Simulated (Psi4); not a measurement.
# BLYP/6-311+G(d,p) run of CHCl3 (chloroform)

Aim: the energy change on altering one bond length of CHCl3 (chloroform) at BLYP/6-311+G**, from 2 runs. 

The calculation is run with Psi4 1.11.

**Experimental background.**

From NIST CCCBDB, for the gas: dipole moment 1.01 D.

The results are compared with them further down.

### 1 The system as given

CHCl3: 5 atoms, total charge 0, spin state singlet. As SMILES, `ClC(Cl)Cl`. The coordinates come from a PBE0-D4/def2-TZVP relaxation.

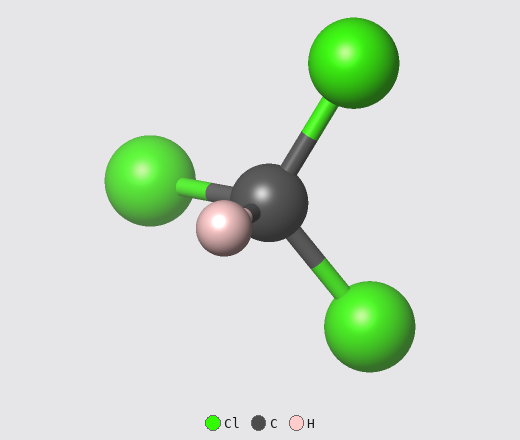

The structure, seen from a chosen angle (chlorine green, carbon dark grey, hydrogen pink).

### 2 Energy and forces at BLYP/6-311+G(d,p)

chcl3.xyz reads:

```xyz
5
CHCl3
Cl    -0.671480     0.393200     1.545220
C      0.050100     0.086910    -0.029470
Cl     1.233860    -1.211460     0.056410
Cl    -1.182490    -0.256800    -1.236530
H      0.570000     0.988150    -0.335650
```

chcl3.py reads:

```python
import psi4

psi4.set_memory('2200 MB')
psi4.set_num_threads(1)
psi4.core.set_output_file('psi4.out', False)

with open('chcl3.xyz') as f:
    atoms = ''.join(f.readlines()[2:])
mol = psi4.geometry('0 1\n' + atoms + 'symmetry c1')

options = {'puream': True, 'e_convergence': 1e-09, 'd_convergence': 1e-08, 'scf_type': 'pk', 'dft_radial_points': 99, 'dft_spherical_points': 590}
psi4.set_options(options)

energy_value, wavefunction = psi4.gradient('blyp/6-311+G**', return_wfn=True)
psi4.oeprop(wavefunction, 'WIBERG_LOWDIN_INDICES', 'MULLIKEN_CHARGES', 'MAYER_INDICES')
print('gradient / Eh bohr^-1')
print(energy_value.np.round(6))
print(f'energy = {wavefunction.energy():.10f} Eh')
```

Started as:

```sh
$ python chcl3.py
```

psi4.out (excerpt; [...] marks lines left out):

```text
[...]
  Running in c1 symmetry.
[...]
  Nuclear repulsion =  264.654464523761646
[...]
  Multiplicity = 1
[...]
  Nalpha       = 29
  Nbeta        = 29
[...]
    Number of basis functions: 118
[...]
   @RKS iter   1: -1419.15722368756587    1.92237e-01   5.02577e-03 ADIIS/DIIS
[...]
   @RKS iter  11: -1419.31279730595020   -8.18545e-12   7.91777e-09 DIIS
[...]
    Orbital Energies [Eh]
    ---------------------
    Doubly Occupied:
       1A   -100.778962     2A   -100.778949     3A   -100.778949
       4A    -10.084645     5A     -9.208377     6A     -9.208366
       7A     -9.208341     8A     -7.043839     9A     -7.043825
      10A     -7.043824    11A     -7.031359    12A     -7.031344
      13A     -7.031344    14A     -7.031252    15A     -7.031237
      16A     -7.031237    17A     -0.876492    18A     -0.774571
      19A     -0.774555    20A     -0.594719    21A     -0.468826
      22A     -0.440332    23A     -0.440324    24A     -0.317472
      25A     -0.317471    26A     -0.290710    27A     -0.290703
      28A     -0.287735    29A     -0.271405
[...]
  @RKS Final Energy: -1419.31279730595020
   => Energetics <=
    Nuclear Repulsion Energy =            264.6544645237616464
    One-Electron Energy =               -2484.5114914286241401
    Two-Electron Energy =                 891.0084884464204151
    DFT Exchange-Correlation Energy =     -90.4642588475083613
    Empirical Dispersion Energy =           0.0000000000000000
    VV10 Nonlocal Energy =                  0.0000000000000000
    Total Energy =                      -1419.3127973059501983
[...]
 Multipole Moments:
 ------------------------------------------------------------------------------------
     Multipole            Electronic (a.u.)      Nuclear  (a.u.)        Total (a.u.)
 ------------------------------------------------------------------------------------
 L = 1.  Multiply by 2.5417464519 to convert [e a0] to [Debye]
 Dipole X            :         -0.5755385            0.7874166            0.2118781
 Dipole Y            :         -0.9975990            1.3650882            0.3674891
 Dipole Z            :          0.3390027           -0.4636501           -0.1246475
 Magnitude           :                                                    0.4421285
[...]
  -Total Gradient:
     Atom            X                  Y                   Z
    ------   -----------------  -----------------  -----------------
       1        0.009105370883    -0.006097814587    -0.021518770127
       2       -0.005906698580    -0.010207789766     0.003494382564
       3       -0.017656403149     0.016440159570    -0.000602033403
       4        0.016277066574     0.003032582579     0.017557880007
       5       -0.001821196158    -0.003164465733     0.001067349425
[...]
  Mulliken Charges: (a.u.)
   Center  Symbol    Alpha    Beta     Spin     Total
       1    CL     8.39203  8.39203  0.00000  0.21595
       2     C     3.47748  3.47748  0.00000 -0.95495
       3    CL     8.39206  8.39206  0.00000  0.21588
       4    CL     8.39206  8.39206  0.00000  0.21588
       5     H     0.34637  0.34637  0.00000  0.30725
   Total alpha = 29.00000, Total beta = 29.00000, Total charge =  0.00000
  Mayer Bond Indices:
[...]
```

Standard output:

```text
gradient / Eh bohr^-1
[[ 0.009105 -0.006098 -0.021519]
 [-0.005907 -0.010208  0.003494]
 [-0.017656  0.01644  -0.000602]
 [ 0.016277  0.003033  0.017558]
 [-0.001821 -0.003164  0.001067]]
energy = -1419.3127973060 Eh
```

It took 17 s on 1 thread of AMD EPYC 9R45 (Zen 5), shared host; peak memory 0.67 GiB.

### 3 The distorted shape: the energy at BLYP/6-311+G(d,p)

run.py reads:

```python
import psi4

psi4.set_memory(2200000000)
psi4.set_num_threads(1)
psi4.set_output_file('output.dat', False)

m = psi4.geometry("""
Cl     0.314615     0.668174     2.510890
C      1.036195     0.361884     0.936200
Cl     2.219955    -0.936486     1.022080
Cl    -1.182490    -0.256800    -1.236530
H      1.556095     1.263124     0.630020
symmetry c1
""")

psi4.set_options(dict(puream=True, e_convergence=1e-09, d_convergence=1e-08, scf_type='pk', dft_radial_points=99, dft_spherical_points=590))

energy_value = psi4.energy("blyp/6-311+G**")
print(f'blyp/6-311+G** energy: {energy_value:.10f} Eh')
```

Started as:

```sh
$ python run.py
```

output.dat (excerpt; [...] marks lines left out):

```text
[...]
  Running in c1 symmetry.
[...]
  Nuclear repulsion =  218.107461433922623
[...]
  Multiplicity = 1
[...]
  Nalpha       = 29
  Nbeta        = 29
[...]
    Number of basis functions: 118
[...]
   @RKS iter   1: -1418.94840534740570   -1.38510e-02   5.75961e-03 DIIS/ADIIS
[...]
   @RKS iter  19: -1419.22589445896892   -3.63798e-12   5.20354e-09 DIIS
[...]
    Orbital Energies [Eh]
    ---------------------
    Doubly Occupied:
       1A   -100.830840     2A   -100.830826     3A   -100.719497
       4A    -10.106373     5A     -9.258075     6A     -9.258050
       7A     -9.143834     8A     -7.093029     9A     -7.093013
      10A     -7.082966    11A     -7.082950    12A     -7.080270
      13A     -7.080255    14A     -6.979622    15A     -6.967629
      16A     -6.967615    17A     -0.883050    18A     -0.812256
      19A     -0.673654    20A     -0.627663    21A     -0.479969
      22A     -0.461316    23A     -0.401637    24A     -0.340016
      25A     -0.336348    26A     -0.321286    27A     -0.265260
      28A     -0.235014    29A     -0.234905
[...]
  @RKS Final Energy: -1419.22589445896892
   => Energetics <=
    Nuclear Repulsion Energy =            218.1074614339226230
    One-Electron Energy =               -2391.0909236322577271
    Two-Electron Energy =                 844.0333498676741328
    DFT Exchange-Correlation Energy =     -90.2757821283080659
    Empirical Dispersion Energy =           0.0000000000000000
    VV10 Nonlocal Energy =                  0.0000000000000000
    Total Energy =                      -1419.2258944589689236
[...]
 Multipole Moments:
 ------------------------------------------------------------------------------------
     Multipole            Electronic (a.u.)      Nuclear  (a.u.)        Total (a.u.)
 ------------------------------------------------------------------------------------
 L = 1.  Multiply by 2.5417464519 to convert [e a0] to [Debye]
 Dipole X            :          0.3680057            1.1611506            1.5291563
 Dipole Y            :         -0.9703309            1.4693044            0.4989735
 Dipole Z            :          1.5171457           -0.0976573            1.4194883
 Magnitude           :                                                    2.1452834
[...]
```

The script printed:

```text
blyp/6-311+G** energy: -1419.2258944590 Eh
```

Wall time 16 s (1 thread of AMD EPYC 9R45 (Zen 5), shared host); peak memory 0.68 GiB.

### 4 Results

Level: BLYP/6-311+G**.

```
                                                          quantity           value
                                         first shape: total energy  -1419.31280 Eh
                                        first shape: dipole moment          1.12 D
                                          first shape: HOMO energy        -7.39 eV
                                          first shape: LUMO energy        -1.94 eV
                                        first shape: HOMO–LUMO gap         5.44 eV
                             first shape: largest force on an atom      1.242 eV/Å
                                     distorted shape: total energy  -1419.22589 Eh
                                    distorted shape: dipole moment          5.45 D
                                      distorted shape: HOMO energy        -6.39 eV
                                      distorted shape: LUMO energy        -6.11 eV
                                    distorted shape: HOMO–LUMO gap         0.28 eV
energy change with the C2–Cl4 bond stretched from 1.759 to 3.166 Å        2.365 eV
```

In words: One bond (distorted shape) is far stretched, which a spin-restricted single reference describes badly; a broken-symmetry solution may lie lower. With the C2–Cl4 bond stretched from 1.759 to 3.166 Å the energy rises by 2.36 eV (228 kJ/mol). The first shape isn't relaxed at this level, so the change isn't measured from a minimum. A restricted reference can't describe the breaking bond well at this length. The largest force (first shape) is 1.24 eV/Å: the shape isn't a stationary point for this species at this level. The measured dipole moment is 1.01 D (NIST CCCBDB); the computed value is 0.11 D (11 %) too high.
